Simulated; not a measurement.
# P vacancy in GaP: how the atoms around it move

A P vacancy in GaP, a crystal with space group F4̄3m: neutral, in a supercell of 53 atoms whose total spin moment was set to 1 μB. The atoms were relaxed with r²SCAN.

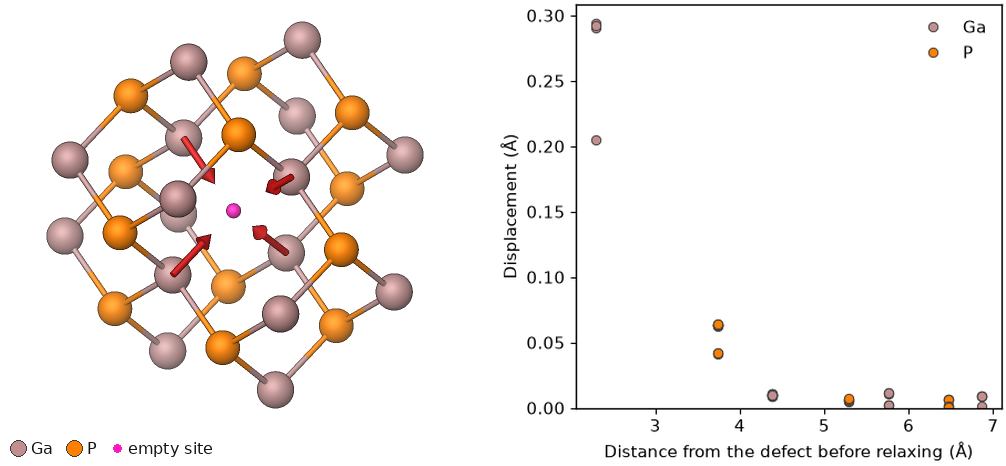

Left: the surroundings of the defect before relaxing, with arrows 5 times as long as the displacements. Right: how far each atom moves.

The nearest neighbours of the empty site are four Ga. Their distance from it shrinks from 2.29 to 2.02 Å on average. They don't all do so alike: afterwards they lie between 2.00 and 2.08 Å away. The largest displacement is 0.29 Å; beyond 5.6 Å, half the shortest distance between a defect and its periodic image, no atom moves by more than 0.02 Å.

Measured cost: 25 min on 4 threads of Arm Neoverse V2, shared host (relaxation of atoms, r2SCAN, spin-polarised, Ga27P26, 53 atoms, k-mesh 2×2×2, cutoff 500 eV).
